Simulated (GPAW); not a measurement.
# Li2S (P6_3/mmc): the Li K absorption edge, part 3 of 3

Aim: the near-edge shape at the Li K edge of Li2S (P6_3/mmc), and what the core hole does to it.

GPAW 26.7.0; X-ray absorption from dipole matrix elements to empty bands, plane-wave PAW LDA.

So far. Step 5 (Spectrum with FCH, Li atom 3): The hole costs E(hole) − E(ground) = 54.54 eV, and the lowest empty level of the hole cell on the spectrum's mesh lies at 4.22 eV, which puts the zero at 58.76 eV. One term is added: -3.34 eV, since the hole is spin-paired here and a spin-polarised one costs that much less in the free atom (computed apart). The photon energy is then 55.42 eV. The tabulated edge of the element is 54.7 eV.

### 7. Spectrum with FCH, Li atom 3

This attempt departs from the first core-hole run: smearing (eV) to 1.5.

File xas.py:

```python
import numpy as np
from ase import Atoms
from ase.parallel import parprint, paropen
from gpaw import GPAW, PW, FermiDirac, Mixer, MixerDif, setup_paths
from gpaw.test import gen
setup_paths.insert(0, '.')
gen('Li', name='fch1s', xcname='LDA', corehole=(1, 0, 1), write_xml=True)
from gpaw.mpi import world
world.barrier()

atoms = Atoms('S6Li12',
    cell=[[0, 6.80576801, 0],
     [-5.89396799, 3.40288401, 0],
     [0, 0, 7.107135]],
    scaled_positions=[[0.33333333, 0.66666667, 0.75],
     [0.66666667, 0, 0.75],
     [0, 0.33333333, 0.75],
     [0.33333333, 0, 0.25],
     [0.66666667, 0.33333333, 0.25],
     [0, 0.66666667, 0.25],
     [0.33333333, 0, 0.592125],
     [0.66666667, 0.33333333, 0.592125],
     [0, 0.66666667, 0.592125],
     [0.33333333, 0, 0.907875],
     [0.66666667, 0.33333333, 0.907875],
     [0, 0.66666667, 0.907875],
     [0.33333333, 0.66666667, 0.407875],
     [0.66666667, 0, 0.407875],
     [0, 0.33333333, 0.407875],
     [0.33333333, 0.66666667, 0.092125],
     [0.66666667, 0, 0.092125],
     [0, 0.33333333, 0.092125]],
    pbc=True)
atoms.calc = calc = GPAW(legacy_gpaw=True, mode=PW(500, force_complex_dtype=True), xc='LDA', setups={6: 'fch1s'},
    kpts={'size': (3, 3, 2), 'gamma': True}, occupations=FermiDirac(1.5),
    charge=0, mixer=Mixer(0.1, 5, 50), maxiter=150,
    convergence={'density': 0.0001, 'eigenstates': 1e-6}, txt='scf.txt')
energy = atoms.get_potential_energy() + calc.get_reference_energy()
ef = calc.get_fermi_level()
out = dict(energy=energy, fermi=ef, forces=atoms.get_forces().tolist())
parprint(f'all-electron energy {energy:.4f} eV, Fermi level {ef:.4f} eV')
ev = np.array([[calc.get_eigenvalues(k, s) for k in range(len(calc.get_ibz_k_points()))] for s in range(calc.get_number_of_spins())])
out['homo'], out['lumo'], out['counts'] = ev[ev < ef].max(), ev[ev > ef].min(), sorted(set((ev < ef).sum((0, 2)).tolist()))
out['filled'] = (ev[:, 0] < ef).sum(1).tolist()

from ase.units import Ha
from gpaw.xas import dipole_matrix_elements
nb = int(calc.get_number_of_electrons() / 2) + 172
top, nb = nb, nb + 8 + nb // 12
nscf = calc.fixed_density(kpts={'size': (3, 3, 2), 'gamma': True}, nbands=nb,
    convergence={'bands': top, 'eigenstates': 5e-3}, maxiter=60, txt='nscf.txt')
cell = atoms.cell.array
ops = [cell.T @ U.T @ np.linalg.inv(cell.T) for U in nscf.wfs.kd.symmetry.op_scc]
filled = [24]  # bands filled in the ground state, by spin
E = np.arange(-6, 34, 0.1)
fwhm = np.interp(E, [4, 25], [0.9, 3.5])
Y, X, zero, highest = 0, 0, 1e9, 1e9
for spin in range(nscf.get_number_of_spins()):
    wfs = nscf.wfs
    mine = wfs.bd.get_slice()  # this rank's bands
    A = dipole_matrix_elements(wfs.setups[6])
    eps = np.zeros((wfs.kd.nibzkpts, nb))
    d = np.zeros((3, A.shape[1], wfs.kd.nibzkpts, nb), complex)
    for kpt in wfs.kpt_u:
        if kpt.s == spin and 6 in kpt.P_ani:
            eps[kpt.k, mine] = kpt.eps_n * Ha
            d[:, :, kpt.k, mine] = (kpt.weight * wfs.nspins / 2) ** 0.5 * np.inner(A, kpt.P_ani[6])
    world.sum(eps)
    world.sum(d)
    T = np.einsum('amkn,bmkn->abkn', d, d.conj()).real
    T = sum(np.einsum('ai,ijkn,bj->abkn', R, T, R) for R in ops) / len(ops)
    empty = np.ones_like(eps, bool) & (np.arange(nb) >= filled[spin])
    zero, highest = min(zero, eps[empty].min()), min(highest, eps[:, top - 1].min())
    lines = [(eps, T, empty)] if spin == 0 else lines + [(eps, T, empty)]
for eps, T, empty in lines:
    f = np.einsum('aakn->akn', T).reshape(3, -1)
    x = eps.ravel() - zero
    w = np.interp(x, E, fwhm) / 2.35482
    g = np.exp(-0.5 * ((E[:, None] - x) / w) ** 2) / (w * (2 * np.pi) ** 0.5)
    Y = Y + (f * empty.ravel()) @ g.T
    X = X + (f * ~empty.ravel()) @ g.T
out.update(E=E.round(2).tolist(), xas=Y.tolist(), xes=X.tolist(), zero=zero, valid=highest - zero, nk=len(eps), nb=nb)
for i in range(0, len(E), 10):
    parprint(f'{E[i]:7.2f}', *(f'{v:10.3e}' for v in Y[:, i]))
import json
with paropen('out.json', 'w') as f:
    json.dump(out, f)
```

The run is started by

```console
> OMP_NUM_THREADS=1 mpirun -n 4 gpaw python xas.py
```

Numbers of over 12 decimals in the logs are rounded to 6 here.

Output:

```text
Input parameters:
  convergence: {density: 0.0001,
                eigenstates: 1e-06}
  kpts: {gamma: True,
         size: (3, 3, 2)}
  maxiter: 150
  mixer: {backend: pulay,
          beta: 0.1,
          method: separate,
          nmaxold: 5,
          weight: 50}
  mode: {ecut: 500.0,
         force_complex_dtype: True,
         name: pw}
  occupations: {fixmagmom: False,
                name: fermi-dirac,
[...]
*p    :     0.626952
*d    :     0.000000
--------------------------------

Diagonalizing with gridspacing h=0.050

state   all-electron     PAW
-------------------------------
2s:      -0.451969    -0.451984
2p:      -0.373048    -0.373160
*d:                   -0.093511
*f:                   -0.020693
-------------------------------
all-electron energy -67359.2965 eV, Fermi level 3.3693 eV
[...]
32.00  1.170e-03  1.172e-03  9.768e-04
  33.00  1.208e-03  1.213e-03  1.048e-03
[key lines of the parts left out:]
Converged after 109 iterations.
Dipole moment: (-0.000035, 0.032686, -0.007738) |e|*Ang
Free energy:    -96.455808
Fermi level: 3.36930
```

It took 2.9 min on 4 MPI ranks of Intel Xeon Platinum 8488C (Sapphire Rapids), shared host; peak memory 0.39 GiB.

The run finished. A setting was moved off its sound value on purpose, so it serves as a test and not as the result.

The fault put into the input: the smearing is far too wide.

This run also has another mesh (3×3×2 against 3×3×3), so part of the 21 % r.m.s. difference comes from the mesh. Another feature, at 2.8 eV (2.25), becomes the highest below 16 eV; the one at 1.0 eV (3.11) is now at 1.1 eV (2.19).

```csv
E (eV),first run,this run
-2.0,0.00,0.00
-0.5,0.04,0.04
1.0,3.11,2.15
2.5,1.71,2.09
4.0,0.99,1.00
5.5,0.65,0.88
7.0,0.97,0.79
8.5,0.95,1.08
10.0,0.99,0.94
11.5,0.84,0.94
13.0,0.76,0.79
14.5,0.73,0.85
16.0,0.66,0.67
17.5,0.66,0.66
19.0,0.60,0.65
20.5,0.49,0.58
22.0,0.41,0.47
23.5,0.38,0.40
25.0,0.38,0.38
26.5,0.33,0.35
28.0,0.29,0.30
29.5,0.29,0.30
```

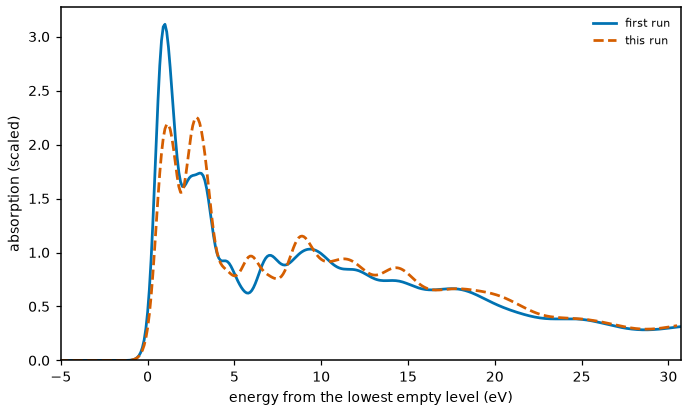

This run beside the first core-hole run.

### 8. What the core hole does

Both curves are counted from their own zero, so only the shift of weight within the empty states shows.

| E (eV) | no hole | FCH |
| --- | --- | --- |
| -2.0 | 0.00 | 0.00 |
| -1.0 | 0.00 | 0.00 |
| 0.0 | 0.14 | 0.45 |
| 1.0 | 0.67 | 3.11 |
| 2.0 | 0.52 | 1.61 |
| 3.0 | 1.34 | 1.74 |
| 4.0 | 1.49 | 0.99 |
| 5.0 | 1.06 | 0.81 |
| 6.0 | 0.71 | 0.65 |
| 7.0 | 1.00 | 0.97 |
| 8.0 | 1.07 | 0.89 |
| 9.0 | 0.90 | 1.02 |
| 10.0 | 1.14 | 0.99 |
| 11.0 | 1.24 | 0.86 |
| 12.0 | 1.11 | 0.84 |
| 13.0 | 1.09 | 0.76 |
| 14.0 | 1.06 | 0.74 |
| 15.0 | 1.06 | 0.71 |
| 16.0 | 1.06 | 0.66 |
| 17.0 | 1.01 | 0.66 |
| 18.0 | 0.97 | 0.66 |
| 19.0 | 0.93 | 0.60 |
| 20.0 | 0.90 | 0.53 |
| 21.0 | 0.84 | 0.46 |
| 22.0 | 0.74 | 0.41 |
| 23.0 | 0.66 | 0.39 |
| 24.0 | 0.61 | 0.39 |
| 25.0 | 0.57 | 0.38 |
| 26.0 | 0.51 | 0.35 |
| 27.0 | 0.44 | 0.32 |
| 28.0 | 0.37 | 0.29 |
| 29.0 | 0.32 | 0.28 |
| 30.0 | 0.30 | 0.30 |

With each curve scaled to its own mean, the area from −2 to 6 eV with the hole is 9.1 against 5.5, and the centre of weight from −1 to 20 eV moves by -2.5 eV: the hole pulls the absorber's empty states down.

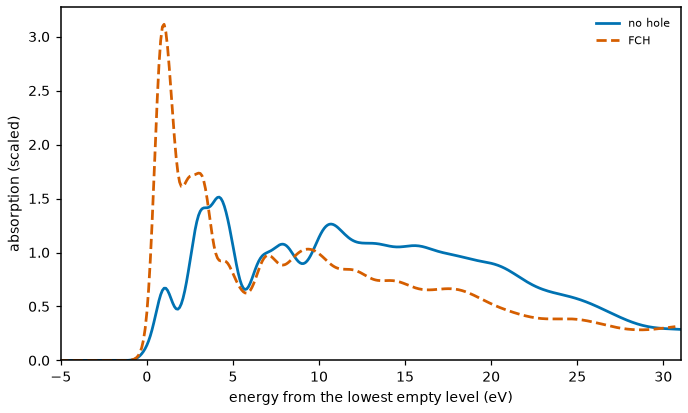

The Li K edge with and without the core hole, each from its own zero; the highest intensity below 16 eV lies at 1.0 eV with the hole.

### 9. Outcome

| Quantity | Value |
| --- | --- |
| absorber and edge | Li K, atom 3 of the ground-state input (counted from 1) |
| surroundings | 1 Li at 2.24 Å, 1 S at 2.43 Å, 3 S at 2.53 Å and 3 Li at 2.62 Å (8-fold, site symmetry 3m) |
| highest intensity below 16 eV | 1.0 eV above the zero, height 3.11 |
| photon energy of the zero, with the added terms | 55.4 eV (raw 58.8 eV; LDA puts this hole about 1 eV below PBE, itself good to a few eV) |

**Reading.** The Li K edge of atom 3, with 1 Li at 2.24 Å, 1 S at 2.43 Å, 3 S at 2.53 Å and 3 Li at 2.62 Å (8-fold, site symmetry 3m), has its highest intensity of the first 16 eV at 1.0 eV above the zero, near 56 eV in photon energy (LDA puts this hole about 1 eV below PBE, itself good to a few eV), 3.1 times the mean level of the first 20 eV (Gaussian full width 0.9 eV up to 4 eV, rising linearly to 3.5 eV at 25 eV). With each curve scaled to its own mean, the area from −2 to 6 eV with the hole is 9.1 against 5.5, and the centre of weight from −1 to 20 eV moves by -2.5 eV: the hole pulls the absorber's empty states down. Changing the core hole from full to half alters the shape by 40 % r.m.s., so the choice matters here. At the Li K edge of atom 3 polarisation matters most near 1.7 eV, where the curves differ by 1.8 on this scale. The mesh is coarse (0.36 Å⁻¹ between points), so small maxima may be mesh ripples. The structure is a computed Materials Project entry and may be a hypothetical form.

[Banner, clock and machine lines of the logs are left out without a mark of their own.]

[Logs are printed without paths, hosts, clocks, repeated set-up lines and the standing remarks that a program may print on its own settings, such as how far it seeks lower states.]

[Hosts, paths, dates, database ids (printed as entryN), source tags and the programs' standing remarks are cut or masked in the printed files.]

[Lists of maxima count a maximum above −3 eV only where it reaches 4 % of the highest in the window and stands out from its surroundings by 2 % of it (1.5 % where it reaches 55 %); shoulders and weaker maxima are passed over, and of the rest the first, up to two pre-edge ones and the few strongest are named.]
